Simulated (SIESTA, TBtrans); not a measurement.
# point contact of two Ir(111) tips, apexes (Ir and Ir) 2.74 Å apart as built, 3 x 3 cell (relaxed at zero bias, lead layers held): electron transport, part 2 of 3

The experiment to be met: low-temperature conductance histograms of Rh, Pd, Ir and Pt show a single peak, centred between 1.5 and 2.5 G0, taken as a one-atom contact (Quantum properties of atomic-sized conductors (review, 2002), arXiv cond-mat/0208239). Aim: how much does the transmission of point contact of two Ir(111) tips, apexes (Ir and Ir) 2.74 Å apart as built, 3 x 3 cell (relaxed at zero bias, lead layers held) hang on the level of theory, and what does each level cost? The current runs along the third cell vector; the first and last atoms are layers of the leads.

SIESTA 5.4.2 and TBtrans 5.4.2; PBE, numerical atomic orbitals (SZP), PseudoDojo norm-conserving files converted to PSML; other levels are named step by step (the session's first sound run).

So far. Step 2 (Relaxing the channel): The path lists 10 of the run's 12 geometries, picked evenly, with step numbers rebuilt afterwards that can be off by one. Step 3 (Bulk run of the lead): SIESTA lists orbital radii in bohr. The longest on the lead's atoms, 5.96 bohr, is 3.15 Å, so two such orbitals overlap up to 6.31 Å; the nearest atoms of layers two apart are 9.08 Å apart. The projectors of the pseudopotentials let the Hamiltonian reach a little farther than the overlap.

## Step 4: Self-consistent junction, 0 V, case PBE, SZP, periodic

This step: PBE, numerical atomic orbitals (SZP), PseudoDojo norm-conserving files converted to PSML; periodic run of the junction (SIESTA 5.4.2).

System of this step: point contact of two Ir(111) tips, apexes (Ir and Ir) 2.74 Å apart as built, 3 x 3 cell as built, then relaxed. The cell holds 71 atoms: 71 Ir. Cell: a = 8.210 Å, b = 8.210 Å, c = 24.860 Å, α = 90.0°, β = 90.0°, γ = 60.0°. Regions: left electrode layer, 27 atoms (27 Ir); scattering region, 17 atoms (17 Ir); right electrode layer, 27 atoms (27 Ir). The structure's axis is c.

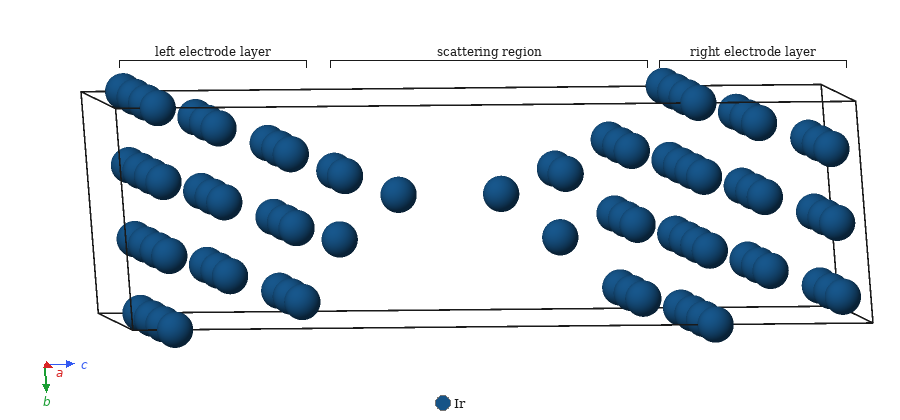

The cell of this step (iridium blue). Some periodic images of atoms are drawn too.

The junction runs as a periodic cell, and its Hamiltonian is saved for the transmission.

DEV.fdf

```
SystemLabel DEV
NumberOfAtoms 71
NumberOfSpecies 1
%block ChemicalSpeciesLabel
  1 77 Ir
%endblock ChemicalSpeciesLabel
LatticeConstant 1.0 Ang
%block LatticeVectors
  8.209510 0.000000 0.000000
  4.104755 7.109644 0.000000
  0.000000 0.000000 24.860021
%endblock LatticeVectors
AtomicCoordinatesFormat Ang
%block AtomicCoordinatesAndAtomicSpecies
  0.000000 0.000000 1.117173 1
  1.368252 2.369881 1.117173 1
  2.736503 4.739763 1.117173 1
  2.736503 0.000000 1.117173 1
  4.104755 2.369881 1.117173 1
  5.473006 4.739763 1.117173 1
  5.473006 0.000000 1.117173 1
  6.841258 2.369881 1.117173 1
  8.209510 4.739763 1.117173 1
  1.368252 0.789960 3.351518 1
  2.736503 3.159842 3.351518 1
  4.104755 5.529723 3.351518 1
  4.104755 0.789960 3.351518 1
  5.473006 3.159842 3.351518 1
  6.841258 5.529723 3.351518 1
  6.841258 0.789960 3.351518 1
  8.209510 3.159842 3.351518 1
  9.577761 5.529723 3.351518 1
  2.736503 1.579921 5.585864 1
  4.104755 3.949802 5.585864 1
  5.473006 6.319684 5.585864 1
  5.473006 1.579921 5.585864 1
  6.841258 3.949802 5.585864 1
  8.209510 6.319684 5.585864 1
  8.209510 1.579921 5.585864 1
  9.577761 3.949802 5.585864 1
  10.946013 6.319684 5.585864 1
  5.473900 4.627342 7.614375 1
  4.203100 2.426661 7.614468 1
  6.744345 2.426866 7.614375 1
  5.472535 3.159570 9.593401 1
  5.474631 3.160780 13.038651 1
  5.473570 4.628609 15.024703 1
  4.202728 2.426446 15.023470 1
  6.745281 2.425946 15.024704 1
  2.736503 1.579921 17.039811 1
  4.104755 3.949802 17.039811 1
  5.473006 6.319684 17.039811 1
  5.473006 1.579921 17.039811 1
  6.841258 3.949802 17.039811 1
  8.209510 6.319684 17.039811 1
  8.209510 1.579921 17.039811 1
  9.577761 3.949802 17.039811 1
  10.946013 6.319684 17.039811 1
  0.000000 0.000000 19.274157 1
  1.368252 2.369881 19.274157 1
  2.736503 4.739763 19.274157 1
  2.736503 0.000000 19.274157 1
  4.104755 2.369881 19.274157 1
  5.473006 4.739763 19.274157 1
  5.473006 0.000000 19.274157 1
  6.841258 2.369881 19.274157 1
  8.209510 4.739763 19.274157 1
  1.368252 0.789960 21.508503 1
  2.736503 3.159842 21.508503 1
  4.104755 5.529723 21.508503 1
  4.104755 0.789960 21.508503 1
  5.473006 3.159842 21.508503 1
  6.841258 5.529723 21.508503 1
  6.841258 0.789960 21.508503 1
  8.209510 3.159842 21.508503 1
  9.577761 5.529723 21.508503 1
  2.736503 1.579921 23.742848 1
  4.104755 3.949802 23.742848 1
  5.473006 6.319684 23.742848 1
  5.473006 1.579921 23.742848 1
  6.841258 3.949802 23.742848 1
  8.209510 6.319684 23.742848 1
  8.209510 1.579921 23.742848 1
  9.577761 3.949802 23.742848 1
  10.946013 6.319684 23.742848 1
%endblock AtomicCoordinatesAndAtomicSpecies
XC.Functional GGA
XC.Authors PBE
PAO.BasisSize SZP
PAO.EnergyShift 0.01 Ry
PAO.SplitNorm 0.15
Mesh.Cutoff 250 Ry
ElectronicTemperature 300 K
Spin non-polarized
MaxSCFIterations 200
SCF.MustConverge true
SCF.DM.Tolerance 0.0001
SCF.H.Tolerance 0.001 eV
SCF.Mixer.Method Pulay
SCF.Mixer.Weight 0.05
SCF.Mixer.History 10
WriteMullikenPop 1
%block kgrid.MonkhorstPack
  3 0 0 0.0
  0 3 0 0.0
  0 0 1 0.0
%endblock kgrid.MonkhorstPack
%block TS.Elecs
  Left
  Right
%endblock TS.Elecs
%block TS.Elec.Left
  HS ELEC.TSHS
  chemical-potential Left
  semi-inf-direction -A3
  electrode-position 1
  bulk false
  Eta 0.0001 eV
  Out-of-core true
  tbt.Out-of-core false
%endblock TS.Elec.Left
%block TS.Elec.Right
  HS ELEC.TSHS
  chemical-potential Right
  semi-inf-direction +A3
  electrode-position end -1
  bulk false
  Eta 0.0001 eV
  Out-of-core true
  tbt.Out-of-core false
%endblock TS.Elec.Right
%block TS.ChemPots
  Left
  Right
%endblock TS.ChemPots
%block TS.ChemPot.Left
  mu V/2
  contour.eq
    begin
      C-Left
      T-Left
    end
%endblock TS.ChemPot.Left
%block TS.Contour.C-Left
  part circle
  from -120.0 eV + V/2 to -10 kT + V/2
  points 40
  method g-legendre
%endblock TS.Contour.C-Left
%block TS.Contour.T-Left
  part tail
  from prev to inf
  points 10
  method g-fermi
%endblock TS.Contour.T-Left
%block TS.ChemPot.Right
  mu -V/2
  contour.eq
    begin
      C-Right
      T-Right
    end
%endblock TS.ChemPot.Right
%block TS.Contour.C-Right
  part circle
  from -120.0 eV - V/2 to -10 kT - V/2
  points 40
  method g-legendre
%endblock TS.Contour.C-Right
%block TS.Contour.T-Right
  part tail
  from prev to inf
  points 10
  method g-fermi
%endblock TS.Contour.T-Right
TS.Elecs.Neglect.Principal true
TS.Contours.Eq.Pole 2.5 eV
%block TS.Contours.nEq
  neq
%endblock TS.Contours.nEq
%block TS.Contour.nEq.neq
  part line
  from -|V|/2 - 5 kT to |V|/2 + 5 kT
  delta 0.02 eV
  method mid-rule
%endblock TS.Contour.nEq.neq
SaveElectrostaticPotential true
DM.UseSaveDM true
SolutionMethod diagon
TS.HS.Save true
```

Run with:

```sh
> OMP_NUM_THREADS=1 mpirun -n 8 siesta DEV.fdf > periodic.scf0.out
```

The program printed:

```text
[set-up: chosen lines alone; mixer, timer, moment and ruler lines and repeats of a warning are left out throughout]
                           *  WELCOME TO SIESTA  *
reinit: Reading from file DEV.fdf
reinit: System Label: DEV
Semicore shell(s) with  8 electrons included in the valence for Ir
# WARNING: This information might be incomplete!
siesta: System type = bulk
initatomlists: Number of atoms, orbitals, and projectors:     71   923  2272
redata: Spin configuration                          = none
redata: Mesh Cutoff                                 =   250.0000 Ry
redata: Max. number of SCF Iter                     =      200
Total number of electrons:  1207.000000
siesta: k-grid: Number of k-points = 5
Attempting to read DM from file... Failed...
InitMesh: MESH = 72 x 72 x 240 = 1244160
InitMesh: Mesh cutoff (required, used) =   250.000   257.586 Ry
[...]
iscf     Eharris(eV)        E_KS(eV)     FreeEng(eV)     dDmax    Ef(eV) dHmax(eV)
   scf:    1  -222466.427039  -221819.755889  -221819.895568  1.927265  0.408484 60.695716
   scf:    2  -192711.377203  -213595.085584  -213595.233606  1.360055 -0.355962275.126818
   scf:    3  -221211.954790  -222213.206432  -222213.353548  1.252001  0.037870 24.626930
   scf:    4  -222022.117811  -222179.774357  -222179.949555  0.090599 -0.027251 29.378551
   scf:    5  -222259.580658  -222254.524820  -222254.678461  0.074452 -0.133059 13.753066
   scf:    6  -222284.518929  -222277.811805  -222277.974312  0.091453 -0.650333  7.328988
   scf:    7  -222289.249716  -222285.167347  -222285.336801  0.080069 -0.944296  5.040748
   scf:    8  -222293.092136  -222290.589812  -222290.761220  0.074769 -1.324869  4.036987
   scf:    9  -222295.036049  -222293.383581  -222293.556188  0.025440 -1.562438  1.713250
   scf:   10  -222293.657011  -222293.999404  -222294.175383  0.032767 -1.640609  1.991989
   scf:   11  -222294.170478  -222294.667971  -222294.847740  0.030538 -1.663765  1.903191
   scf:   12  -222295.405858  -222295.135393  -222295.319533  0.022067 -1.681001  0.676280
   scf:   13  -222295.122316  -222295.181580  -222295.368051  0.009098 -1.700055  0.595845
   scf:   14  -222295.211009  -222295.205744  -222295.392265  0.003023 -1.699922  0.160790
   scf:   15  -222295.210654  -222295.208388  -222295.394865  0.001193 -1.698891  0.130597
   scf:   16  -222295.215014  -222295.211850  -222295.398191  0.002579 -1.698052  0.122421
   scf:   17  -222295.221814  -222295.217262  -222295.403310  0.005111 -1.695039  0.049048
   scf:   18  -222295.220254  -222295.218900  -222295.404797  0.002858 -1.693938  0.035250
   scf:   19  -222295.220064  -222295.219544  -222295.405342  0.001640 -1.693221  0.021133
   scf:   20  -222295.220149  -222295.219856  -222295.405619  0.000268 -1.692772  0.019517
   scf:   21  -222295.220405  -222295.220140  -222295.405871  0.000512 -1.692006  0.017787
   scf:   22  -222295.220559  -222295.220361  -222295.406079  0.000803 -1.691413  0.009533
   scf:   23  -222295.220545  -222295.220461  -222295.406164  0.000773 -1.690917  0.006573
   scf:   24  -222295.220501  -222295.220485  -222295.406181  0.000237 -1.691116  0.002420
   scf:   25  -222295.220499  -222295.220492  -222295.406183  0.000063 -1.691105  0.002311
   scf:   26  -222295.220506  -222295.220499  -222295.406186  0.000024 -1.691150  0.001253
   scf:   27  -222295.220517  -222295.220508  -222295.406189  0.000053 -1.691118  0.000941
SCF Convergence by DM+H criterion
max |DM_out - DM_in|         :     0.0000534292
max |H_out - H_in|      (eV) :     0.0009412177
SCF cycle converged after 27 iterations
[...]
siesta: E_KS(eV) =          -222295.2205
[...]
Max    1.986096    constrained
[...]
siesta: Final energy (eV):
siesta:  Band Struct. =  -38609.758685
siesta:       Kinetic =   62670.421128
siesta:       Hartree =  389239.347839
siesta:         Edftu =       0.000000
siesta:       Eso     =       0.000000
siesta:    Ext. field =       0.000000
siesta:         Exch. =  -39648.368604
siesta:         Corr. =   -2627.659267
siesta:     Bulk bias =       0.000000
siesta:   Exch.-corr. =  -42276.027871
siesta:  Ion-electron = -849588.290135
siesta:       Ion-ion =  217659.328530
siesta:       Ekinion =       0.000000
siesta: D3 dispersion =       0.000000
siesta:         Total = -222295.220508
siesta:         Fermi =      -1.691118
[...]
WARNING: BASIS_ENTHALPY and BASIS_HARRIS_ENTHALPY files are deprecated. They will be removed in future releases.
[...]
dhscf: Vacuum level (max, mean) =    1.844533    1.243525 eV
[...]
Job completed
Job completed
```

It took 2.2 min on 8 MPI ranks of Arm Neoverse V1, shared host; peak memory 1.8 GiB.

This step gave:

* free energy: -222295.4062 eV
* Fermi energy: -1.691 eV
* orbitals: 923

This run is periodic; the leads' self-energies come in only at the next step. The largest force on an atom between the electrode layers is 2.8 eV/Å.

## Step 5: Transmission at zero bias, case PBE, SZP, periodic

This step: PBE, numerical atomic orbitals (SZP), PseudoDojo norm-conserving files converted to PSML; Hamiltonian of the periodic cell between leads' self-energies (TBtrans 5.4.2).

With the Hamiltonian fixed, the transmission follows on an energy grid along the real axis; no further self-consistency is needed.

TBT.fdf

```
TS.Voltage 0 eV
TBT.HS DEV.TSHS
%block TBT.k
  4 0 0 0.0
  0 4 0 0.0
  0 0 1 0.0
%endblock TBT.k
%block TBT.Contour.line
  from -0.62 eV to 0.62 eV
  delta 0.04 eV
  method mid-rule
%endblock TBT.Contour.line
TBT.T.Bulk true
TBT.DOS.Gf true
TBT.T.Eig 5
TBT.Elecs.Eta 0.0001 eV
%include DEV.fdf
```

Run with:

```sh
> OMP_NUM_THREADS=1 mpirun -n 8 tbtrans TBT.fdf > periodic.tbt0.out
```

The program printed:

```text
[set-up: chosen lines alone; mixer, timer, moment and ruler lines and repeats of a warning are left out throughout]
                           *  WELCOME TO TBtrans  *
reinit: Reading from file TBT.fdf
reinit: System Label: DEV
tbt: Number of transport k-points = 10
tbt: Electronic temperature (reference)             =  300.0000 K
tbt: No applied bias
tbt:           >> Electrodes <<
tbt: >> Left
tbt:   Chemical shift                               =    0.000000 eV
tbt:   Electronic temperature                       =  300.000000 K
tbt:   Electrode self-energy imaginary Eta          =  0.1000E-03 eV
tbt: >> Right
tbt:   Chemical shift                               =    0.000000 eV
tbt:   Electronic temperature                       =  300.000000 K
tbt:   Electrode self-energy imaginary Eta          =  0.1000E-03 eV
ts:              >> TBtrans contour <<
 Left principal cell is perfect!
 Right principal cell is perfect!
Region (17): [A]-device
  [ 28 -- 44 ]
  [ 1 -- 27 ]
  [ 28 -- 32 ]
  [ 45 -- 71 ]
  [ 32 -- 44 ]
Region (2): [TRI] device region
tbt: [memory] sum of electrode and sparse: 36.599 MB
tbt: Estimated file size of DEV.TBT.nc: 1.111 MB
[...]
Currents (ensure entire Fermi function window):
Left -> Right, V [V] / I [A]:  0.00000     V /  0.00000     A
Left -> Right, V [V] / P [W]:  0.00000     V /  0.00000     W
```

Elapsed: 3.5 min, on 8 MPI ranks; peak memory 0.87 GiB.

This step gave:

```
transmission at the Fermi level : 0.8829
open channels of the lead       : 13.24
conductance                     : 0.8877 G₀
```

One spin. Table of transmission by energy, zero at the Fermi level:

```csv
energy (eV),transmission
-0.600,0.446
-0.480,0.781
-0.320,0.880
-0.200,0.894
-0.080,0.934
0.000,0.883
0.080,0.846
0.200,1.05
0.320,1.23
0.480,1.90
0.600,2.43
```

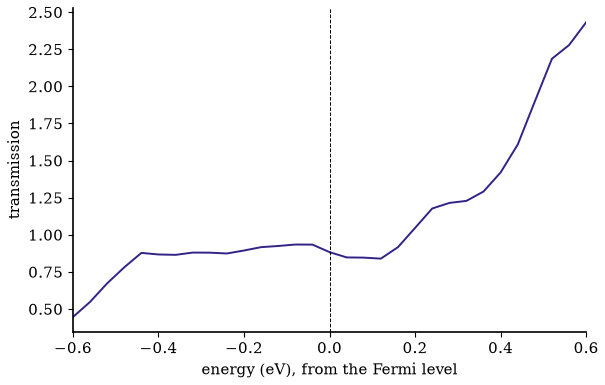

Transmission, plotted against energy.

At the mean Fermi level; k in fractions of b1, b2. Transmission by k:

```csv
k1,k2,weight,t
-0.25,7.57e-18,0.125,1.064
0,0,0.0625,0.9782
0.5,-1.51e-17,0.0625,1.021
-0.25,0.25,0.125,0.6163
0,0.25,0.125,1.064
0.25,0.25,0.125,1.064
0.5,0.25,0.125,0.6165
-0.25,0.5,0.125,0.6165
0,0.5,0.0625,1.021
0.5,0.5,0.0625,1.022
```

One spin. Table of open channels of the lead by energy, zero at the Fermi level:

```csv
energy (eV),open channels of the lead
-0.600,15.1
-0.480,15.5
-0.320,14.0
-0.200,12.9
-0.080,12.9
0.000,13.2
0.080,13.6
0.200,14.4
0.320,14.4
0.480,17.0
0.600,17.4
```

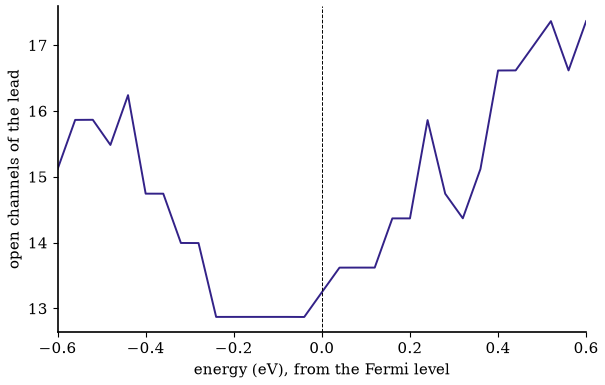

Open channels of the lead, plotted against energy.

The eigenchannel transmission by energy, zero at the Fermi level:

```csv
energy (eV),channel 1,channel 2,channel 3
-0.600,0.345,0.0594,0.0409
-0.480,0.646,0.0881,0.0465
-0.320,0.761,0.0789,0.0398
-0.200,0.812,0.0624,0.0186
-0.080,0.865,0.0466,0.0225
0.000,0.813,0.0475,0.0221
0.080,0.743,0.0622,0.0406
0.200,0.879,0.107,0.0595
0.320,0.983,0.137,0.109
0.480,0.931,0.637,0.331
0.600,0.947,0.908,0.576
```

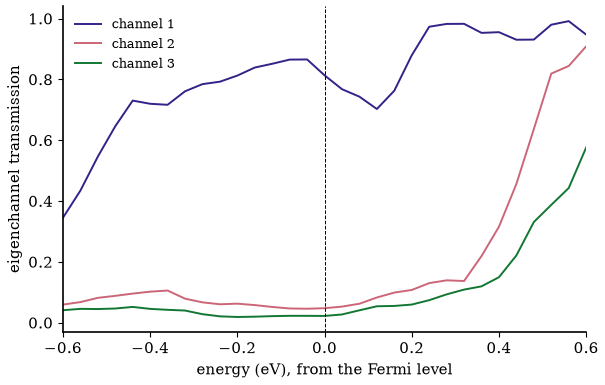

Eigenchannel transmission against energy.

The conductance is 0.888 G0. The largest eigenchannels at the Fermi level pass 0.81, 0.048 and 0.022 (means over the transverse mesh). By hand: With G0 = 2e²/h = 77.48 µS, G = 0.888 × 77.48 µS = 68.8 µS, a resistance of 14.5 kΩ a cell.

## Step 6: Self-consistent junction, 0 V, case basis SZ

This step: PBE, numerical atomic orbitals (SZ), PseudoDojo norm-conserving files converted to PSML; periodic run of the junction (SIESTA 5.4.2).

Changed here: basis SZ. A smaller basis is cheaper as a rule and a larger one more complete; the conductance shows what that is worth. The electrode was run again at this level first.

DEV.fdf: that of step 4 with these lines changed.

```diff
@@ -88,3 +88,3 @@
 XC.Authors PBE
-PAO.BasisSize SZP
+PAO.BasisSize SZ
 PAO.EnergyShift 0.01 Ry
```

Run with:

```sh
> OMP_NUM_THREADS=1 mpirun -n 8 siesta DEV.fdf > sz.scf0.out
```

The program printed:

```text
[...]
initatomlists: Number of atoms, orbitals, and projectors:     71   710  2272
siesta: k-grid: Number of k-points = 5
Attempting to read DM from file... Failed...
InitMesh: MESH = 72 x 72 x 240 = 1244160
[...]
iscf     Eharris(eV)        E_KS(eV)     FreeEng(eV)     dDmax    Ef(eV) dHmax(eV)
[...]
scf:   22  -221661.507791  -221661.507778  -221661.650923  0.000319  3.498209  0.002494
   scf:   23  -221661.507779  -221661.507779  -221661.650926  0.000161  3.498619  0.002714
   scf:   24  -221661.507759  -221661.507770  -221661.650927  0.000151  3.498509  0.000678
   scf:   25  -221661.507758  -221661.507764  -221661.650927  0.000039  3.498497  0.000469
[...]
SCF Convergence by DM+H criterion
max |DM_out - DM_in|         :     0.0000392705
max |H_out - H_in|      (eV) :     0.0004690440
SCF cycle converged after 25 iterations
siesta:         Total = -221661.507764
siesta:         Fermi =       3.498497
dhscf: Vacuum level (max, mean) =   -1.623944   -1.780387 eV
Job completed
```

The job ended after 70 s (8 MPI ranks; peak memory 1.6 GiB).

The largest force on an atom between the electrode layers is 2.5 eV/Å.

## Step 7: Transmission at zero bias, case basis SZ

This step: PBE, numerical atomic orbitals (SZ), PseudoDojo norm-conserving files converted to PSML; Hamiltonian of the periodic cell between leads' self-energies (TBtrans 5.4.2).

TBT.fdf is that of step 5.

Run with:

```sh
> OMP_NUM_THREADS=1 mpirun -n 8 tbtrans TBT.fdf > sz.tbt0.out
```

The program printed:

```text
[set-up: chosen lines alone; mixer, timer, moment and ruler lines and repeats of a warning are left out throughout]
                           *  WELCOME TO TBtrans  *
reinit: Reading from file TBT.fdf
reinit: System Label: DEV
tbt: Number of transport k-points = 10
tbt: Electronic temperature (reference)             =  300.0000 K
tbt: No applied bias
tbt:           >> Electrodes <<
tbt: >> Left
tbt:   Chemical shift                               =    0.000000 eV
tbt:   Electronic temperature                       =  300.000000 K
[...]
tbt:   Electronic temperature                       =  300.000000 K
tbt:   Electrode self-energy imaginary Eta          =  0.1000E-03 eV
ts:              >> TBtrans contour <<
 Left principal cell is perfect!
 Right principal cell is perfect!
Region (17): [A]-device
  [ 28 -- 44 ]
  [ 1 -- 27 ]
  [ 28 -- 32 ]
  [ 45 -- 71 ]
  [ 32 -- 44 ]
Region (2): [TRI] device region
tbt: [memory] sum of electrode and sparse: 19.884 MB
tbt: Estimated file size of DEV.TBT.nc: 878.727 kB
[...]
Currents (ensure entire Fermi function window):
Left -> Right, V [V] / I [A]:  0.00000     V /  0.00000     A
Left -> Right, V [V] / P [W]:  0.00000     V /  0.00000     W
```

Elapsed: 1.7 min, on 8 MPI ranks; peak memory 0.61 GiB.

One spin. Table of transmission by energy, zero at the Fermi level:

```csv
energy (eV),transmission
-0.600,0.115
-0.520,0.0972
-0.400,0.0776
-0.320,0.0685
-0.240,0.0646
-0.120,0.0747
-0.040,0.101
0.000,0.128
0.040,0.0985
0.120,0.183
0.240,0.421
0.320,0.627
0.360,0.702
0.400,0.627
0.520,0.304
0.600,0.167
```

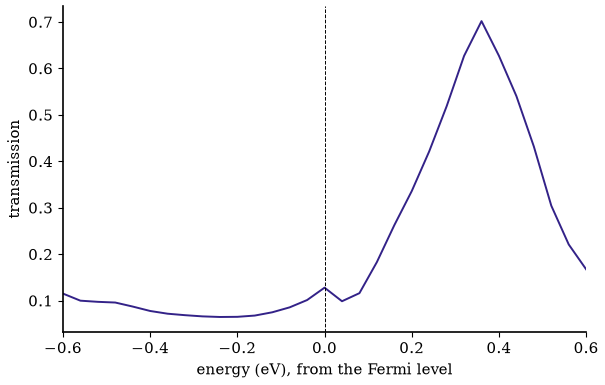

Transmission, plotted against energy.

The conductance is 0.111 G0, 0.13 times that of the case PBE, SZP, periodic. That is a thermal mean; T at the Fermi level itself gives 0.128 G0, and T(E) is not smooth near it. The largest eigenchannels at the Fermi level pass 0.086, 0.027, 0.013 and 0.0015 (means over the transverse mesh).

[end of part 2 of 3]

[Logs are printed without paths, hosts, clocks, repeated set-up lines and the standing remarks that a program may print on its own settings, such as how far it seeks lower states.]

[Hosts, paths, dates, database ids (printed as entryN), source tags and the programs' standing remarks are cut or masked in the printed files.]

[The hand estimate by Mott's formula is printed only where it lies within 25 % of the full integral.]
